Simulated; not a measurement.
# KNbO3 (Amm2): G0W0 under other settings

Aim: change settings of a G0W0 run on KNbO3 (Amm2) and see what moves.

Main program and level: unnamed code; G0W0 on LDA, plane waves, PAW.

### 1. The structure

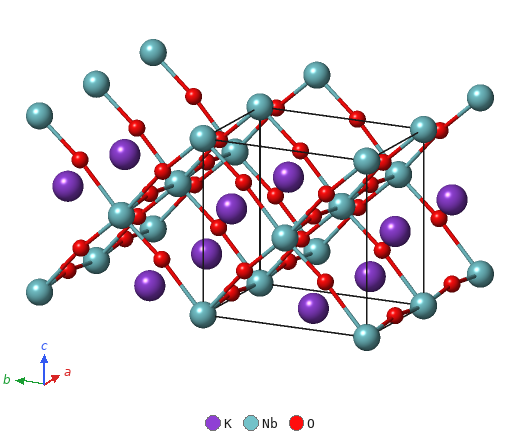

Start, viewed from a free direction; potassium purple, niobium teal, oxygen red. 2×2×1 cells are drawn. This picture shows the conventional cell, with its axes. Some periodic images of atoms are drawn too.

Geometry: measured cell, ions relaxed with LDA. The runs that relaxed it are not among those shown. The default PAW set here is soft_2. Its files were made with PBE.

### 2. The base run: 4×4×4 mesh, 512 empty bands, screening to 230 eV, plasmon pole

Now the one-shot GW correction: screening in the RPA, then the self-energy of the levels asked for.

input.yaml reads:

```yaml
crystal:
  lattice:
    - [3.971, 0.0, 0.0]
    - [0.0, 2.8485, 2.86]
    - [0.0, -2.8485, 2.86]
  atoms:
    - { symbol: K, position: [0.5, 0.5108966828, 0.5108966828] }
    - { symbol: Nb, position: [0.0, -0.0002492975, -0.0002492975] }
    - { symbol: O, position: [0.5, 0.0333973581, 0.0333973581] }
    - { symbol: O, position: [0.0, 0.5347895256, 0.0291657309] }
    - { symbol: O, position: [0.0, 0.0291657309, 0.5347895256] }
kpoints:
  mp_grid: { grid: [4, 4, 4] }
hamiltonian:
  xc: lda
scf:
  occupations: { method: fixed }
gw:
  n_empty_bands: 512
  ecut_chi: 230.0
  qp_bands: [v2, c2]
  qp_kpoints: band_edges
  screening: { model: godby_needs }
```

On the command line:

```sh
$ dft run input.yaml --threads 3 --pin off --max-ram 92160MiB --backend cuda --events-out ev --progress --plain --runs-dir out --devices 1 --max-vram 13GiB  # rebuilt from the run's record
```

Numbers of over 12 decimals in the logs are rounded to 6 here.

What it wrote:

```text
GPUs: using 1 of 1 available (devices: 1).
Engine: dft, x86_64-unknown-linux-gnu
Pseudopotentials: kind: paw
Pseudopotential: K, paw, valence charge 9, recommended cutoff 420 eV (normal), K.paw
Pseudopotential: Nb, paw, valence charge 13, recommended cutoff 420 eV (normal), Nb.paw
Pseudopotential: O, paw, valence charge 6, recommended cutoff 420 eV (normal), O.paw
Functional definition: SPW92
  exchange = slater_x
  correlation = pw_c
device memory: the entry about to start is reckoned to put 0.7 GiB on a device that reports 25.6 GiB free (of which the cap on the GPU budget leaves the run 13.0 GiB)
GPU FFT provider: cuFFT
GPU libraries: cuBLAS 13.8.2, cuFFT 12.4.0, cuSOLVER 12.3.4
Crystal: 5 atoms, lattice volume = 64.701 Å³
Basis set: ecut = 420 eV, 1277 PW (Γ)
Bands: 25, of which v1, the nominal top of the filled ones, is band 20 counted from 1 (19 counted from 0)
Symmetry: 4 space group operations
Space group: Amm2 (ITA 38), of the structure as read, at distance tolerance 4.0e-5 Å
k-points: 21 of 64 (time reversal used)
Non-local potential: K, projectors of the file, l = 0: 3, l = 1: 2, l = 2: 2
Non-local potential: Nb, projectors of the file, l = 0: 3, l = 1: 2, l = 2: 2, l = 3: 1
Non-local potential: O, projectors of the file, l = 0: 2, l = 1: 2, l = 2: 1
PAW form: soft (Blöchl's): semilocal exchange-correlation on the pseudo side does not see the compensation charge
PAW frozen core: K, regenerated for the run's functional, and the local potential with it (the file was generated under x = pbe(κ = 0.804, μ = 0.219515), c = pbe(β = 0.066725))
PAW frozen core: Nb, regenerated for the run's functional, and the local potential with it (the file was generated under x = pbe(κ = 0.804, μ = 0.219515), c = pbe(β = 0.066725))
PAW frozen core: O, regenerated for the run's functional, and the local potential with it (the file was generated under x = pbe(κ = 0.804, μ = 0.219515), c = pbe(β = 0.066725))
PAW one-centre angular grid: K, 110 points (default); XC on 64 Gauss nodes
PAW one-centre angular grid: Nb, 590 points (default); XC on 64 Gauss nodes
PAW one-centre angular grid: O, 110 points (default); XC on 64 Gauss nodes
Initial density: superposition of atomic densities (neutral atoms: chi_scale 0, normalization atom), corrected by the library's trained network
Initial wavefunctions: pseudopotential atomic-orbital guess
GPU buffer pool allocated for 19683 grid points (all kernels)
GPU transforms: local potential and band sums: pruned to the plane-wave sphere, on 27×27×27
Functional: x = slater, c = lda
SCF iter   1: F=—  HF=-7610.298980 eV  |F-HF|=—  |Δ(HF+E_count)|=         —  Δρ=1.90e-2  dr2=2.14e-1  ethr=1.77e-3  ⟨swp⟩=4.8  Hψ=2252  notcnv=0  defer=53
[...]
E_kinetic    = 1170.589827
  E_local      = -2408.440180  (includes V_loc(G=0)·N_el)
  E_nonlocal   = 283.706215
  E_hartree    = 811.709590
  E_xc         = -525.600887
  E_vxc        = -656.708810  (∫ρ·V_xc dr)
  E_paw        = -4147.153278  (= ΣΔE_a)
  E_vpaw       = -249.337524  (= ΣTr[D̂ρ^β])
  E_aug_tail   = 0.007424  (compensation charges beyond the density's cutoff)
  E_ewald      = -2796.044160
  E_core_change = 0.973959  (= ΣΔE_core)
  E_smearing   = -0.000000  (= −TS)
  E_closure    = -0.000000  (closes the sum)
  Σ components = -7610.251490   (vs F -7610.251490, Δ=0.00e0)
--- Band table (eV; the first three rows and the last of 21) ---
  k-point 0: bands = [... 16 lower, 6.7235, 6.7293, 6.8913, 7.0212, 9.8340, 10.1812, 10.2696, 13.6689, ... 1 higher]
  k-point 1: bands = [... 16 lower, 6.3131, 6.5257, 6.6930, 6.9770, 10.0442, 11.1570, 11.1754, 13.6926, ... 1 higher]
  k-point 2: bands = [... 16 lower, 5.8703, 6.3029, 6.6689, 6.9486, 10.1088, 12.2096, 12.2590, 13.6788, ... 1 higher]
  k-point 20: bands = [... 16 lower, 4.0744, 7.7422, 7.8445, 7.8692, 13.1390, 13.2374, 13.3905, 16.4029, ... 1 higher]
--- G₀W₀: ω_p = 29.1965 eV, 64 q-points, 512 empty bands' worth ---
  eigenvalues of the whole cell's RPA ε∞ on this k-mesh (on a slab, of 1 + 4πα/V) = 4.9817, 5.3128, 5.5659; static W/v taken at q = 0 is 0.189177
  GN-PPA: 7294508/16763065 pairs with Re ω̃² < 0 across q-mesh
  gw.qp_kpoints: band_edges: 12 of 21 stored k-points solved, in 1 pass; an edge of the gap read off the rows below is read off those points alone
    valence top: of the k-points left out ik 9 came nearest to being solved in a further pass, in band 20 (counted from 1, as in the quasiparticle table): it holds the edge there only if its correction is more favourable than any solved in that band by at least 0.536 eV; those differ by 0.074 eV
    conduction bottom: of the k-points left out ik 14 came nearest to being solved in a further pass, in band 21 (counted from 1, as in the quasiparticle table): it holds the edge there only if its correction is more favourable than any solved in that band by at least 0.524 eV; those differ by 0.256 eV
    ik  band        ε_KS         Σx   Σc(E_QP)       V_xc       Z   E_QP_lin       E_QP  E_QP is
     0    19      6.8913   -25.6497     4.3257   -20.8868  0.7644     6.4530     6.4541  root
     0    20      7.0212   -26.0817     4.3928   -21.2515  0.7646     6.5828     6.5839  root
     0    21      9.8340   -12.8755    -4.7256   -18.6697  0.8058    10.9076    10.9025  root
     0    22     10.1812   -13.6047    -4.5721   -19.2445  0.8018    11.2538    11.2489  root
     1    19      6.6930   -25.3041     3.9635   -20.8977  0.7695     6.2489     6.2501  root
     1    20      6.9770   -26.0221     4.3845   -21.1955  0.7651     6.5338     6.5349  root
     1    21     10.0442   -13.3329    -4.6773   -19.0806  0.8032    11.1197    11.1146  root
     1    22     11.1570   -14.2663    -4.8093   -20.2184  0.7921    12.3058    12.2997  root
[...]
20    19      7.8445   -25.9067     4.4742   -21.0438  0.7571     7.4548     7.4558  root
    20    20      7.8692   -25.9186     4.4714   -21.0599  0.7570     7.4809     7.4819  root
    20    21     13.1390   -14.6197    -5.9656   -21.9099  0.7770    14.4747    14.4636  root
    20    22     13.2374   -14.8420    -5.9615   -22.1625  0.7756    14.6047    14.5964  root
[key lines of the parts left out:]
SCF converged after 8 iterations
Free energy (F): -7610.251490 eV
Fermi energy:    7.869171 eV
```

Elapsed: 36 s, on 1 × NVIDIA H100 80GB HBM3 (shared by 6 runs) with 3 threads of AMD EPYC 7R13 (Zen 3), shared host; peak memory 2.9 GiB; 73 s of CPU time.

This step gave:

```yaml
bands_summed: 532
plasmon_pole_fit_frequency: 29.20 eV
rpa_eps_infinity_on_this_mesh_eigenvalues: 4.982, 5.313, 5.566
plane_waves_in_the_screening_matrix: 489
q_points_in_the_mesh: 64
g0w0_gap_on_the_mesh: 3.421 eV
k_of_the_valence_top: -0.5, -0.5, -0.5
k_of_the_conduction_bottom: 0, 0, 0
starting_gap_on_the_mesh: 1.965 eV
z_at_the_valence_top: 0.7570
z_at_the_conduction_bottom: 0.8058
least_direct_g0w0_gap_on_the_computed_points: 4.319 eV
```

The gap on the mesh goes from 1.96 eV to 3.42 eV, a correction of +1.46 eV. Between the two edge states, bare exchange in place of the xc potential would open the gap by 10.65 eV, and correlation takes back 9.20 eV.

### 3. Variant: plasmon pole at a typed frequency

Changes to input.yaml since step 2:

```diff
@@ -18,4 +18,4 @@
 gw:
-  n_empty_bands: 512
-  ecut_chi: 230.0
+  n_empty_bands: 146
+  ecut_chi: 100
   qp_bands: [v2, c2]
@@ -23 +23,2 @@
   screening: { model: godby_needs }
+  plasmon_pole_fit_frequency: 15
```

What it wrote:

```text
GPUs: using 1 of 1 available (devices: 1).
[...]
GPU FFT provider: cuFFT
GPU libraries: cuBLAS 13.8.2, cuFFT 12.4.0, cuSOLVER 12.3.4
Crystal: 5 atoms, lattice volume = 64.701 Å³
Basis set: ecut = 420 eV, 1277 PW (Γ)
Bands: 25, of which v1, the nominal top of the filled ones, is band 20 counted from 1 (19 counted from 0)
[... 1 set-up line as in the run before ...]
[...]
k-points: 21 of 64 (time reversal used)
[...]
GPU buffer pool allocated for 19683 grid points (all kernels)
[...]
SCF iter   1: F=—  HF=-7610.298980 eV  |F-HF|=—  |Δ(HF+E_count)|=         —  Δρ=1.90e-2  dr2=2.14e-1  ethr=1.77e-3  ⟨swp⟩=4.8  Hψ=2252  notcnv=0  defer=53
[...]
SCF iter   8: F=-7610.251490 eV  HF=-7610.251490 eV  |F-HF|=1.24e-9  |Δ(HF+E_count)|=   1.42e-9  Δρ=3.79e-6  dr2=8.43e-9  ethr=2.50e-10  ⟨swp⟩=7.3  Hψ=1816  notcnv=0
SCF 1 converged in 8 iterations: F = -7610.251490 eV  dr2 = 8.43e-9
[...]
NSCF: frozen V_eff on 21 k-points, pencils in batches of 32, up to order 100
[...]
NSCF: frozen V_eff on 21 k-points
G₀W₀ screening: q 1/21
[... further progress lines ...]
[...]
SCF converged after 8 iterations
Free energy (F): -7610.251490 eV
[...]
Internal energy: -7610.251490 eV  (E = F + TS)
E sigma→0 (E₀):  -7610.251490 eV
Fermi energy:    7.869171 eV
[...]
--- Band table (eV; the first three rows and the last of 21) ---
  k-point 0: bands = [... 16 lower, 6.7235, 6.7293, 6.8913, 7.0212, 9.8340, 10.1812, 10.2696, 13.6689, ... 1 higher]
  k-point 1: bands = [... 16 lower, 6.3131, 6.5257, 6.6930, 6.9770, 10.0442, 11.1570, 11.1754, 13.6926, ... 1 higher]
  k-point 2: bands = [... 16 lower, 5.8703, 6.3029, 6.6689, 6.9486, 10.1088, 12.2096, 12.2590, 13.6788, ... 1 higher]
  k-point 20: bands = [... 16 lower, 4.0744, 7.7422, 7.8445, 7.8692, 13.1390, 13.2374, 13.3905, 16.4029, ... 1 higher]
--- G₀W₀: ω_p = 15.0000 eV, 64 q-points, 146 empty bands' worth ---
[...]
GN-PPA: 486594/1374437 pairs with Re ω̃² < 0 across q-mesh
[...]
0    19      6.8913   -25.6497     4.6856   -20.8868  0.7461     6.8139     6.8140  root
     0    20      7.0212   -26.0817     4.7580   -21.2515  0.7468     6.9490     6.9491  root
     0    21      9.8340   -12.8755    -4.4346   -18.6697  0.7882    11.2063    11.1936  root
     0    22     10.1812   -13.6047    -4.2777   -19.2445  0.7840    11.5561    11.5433  root
     1    19      6.6930   -25.3041     4.3323   -20.8977  0.7506     6.6188     6.6189  root
     1    20      6.9770   -26.0221     4.7495   -21.1955  0.7473     6.8999     6.8999  root
     1    21     10.0442   -13.3329    -4.3826   -19.0806  0.7855    11.4223    11.4093  root
     1    22     11.1570   -14.2663    -4.5146   -20.2184  0.7727    12.6107    12.5944  root
[...]
20    19      7.8445   -25.9067     4.8236   -21.0438  0.7412     7.8051     7.8051  root
    20    20      7.8692   -25.9186     4.8186   -21.0599  0.7411     7.8290     7.8290  root
    20    21     13.1390   -14.6197    -5.7039   -21.9099  0.7487    14.7511    14.7252  root
    20    22     13.2374   -14.8420    -5.6985   -22.1625  0.7467    14.8846    14.8593  root
```

Elapsed: 12 s, on 1 × NVIDIA H100 80GB HBM3 (shared by 6 runs) with 3 threads; peak memory 1.2 GiB.

The G0W0 gap on the mesh is 3.365 eV.

Against the base:

```
                   setting   base  variant
               empty bands    512      146
     screening cutoff (eV)  230.0      100
plasmon pole fit frequency      -       15
```

```
                                    quantity  variant   base
                    starting gap on the mesh    1.965  1.965
                        G0W0 gap on the mesh    3.365  3.421
least direct G0W0 gap on the computed points    4.244  4.319
                        Z at the valence top    0.741  0.757
                  Z at the conduction bottom    0.788  0.806
```

### 4. Outcome

| Property | Result |
| --- | --- |
| base | 3.42 eV, 36 s |
| plasmon pole at a typed frequency | 3.36 eV, 12 s |

**Reading.** Plasmon pole at a typed frequency: the gap moves by −0.06 eV and the time by a factor of 0.34. The variant differs from the base in empty bands, screening cutoff and plasmon pole fit frequency together, so the change can't be laid to one of them. All runs here use a coarse mesh and modest cutoffs; they test settings and are not final values. The 4×4×4 mesh is coarse for this cell (its supercell is 16 Å along the shortest edge). The RPA ε∞ on it, from the LDA start, is 4.98, 5.31 and 5.57; such meshes misread the long-range screening, most where the gap is narrow. The many-body steps are scalar-relativistic: spin-orbit coupling is not in them.

[Paths, hosts, dates, memory and timing lines, banners, echoed tables and standing remarks are left out of the program output.]

[Logs are printed without paths, hosts, clocks, repeated set-up lines and the standing remarks that a program may print on its own settings, such as how far it seeks lower states.]

[Runs of the session that timed out or met a known fault of the program may be left out.]

[Cells called generated may have been cut or substituted from an entry of the Crystallography Open Database or the Materials Project.]

[Hosts, paths, dates, database ids (printed as entryN), source tags and the programs' standing remarks are cut or masked in the printed files.]
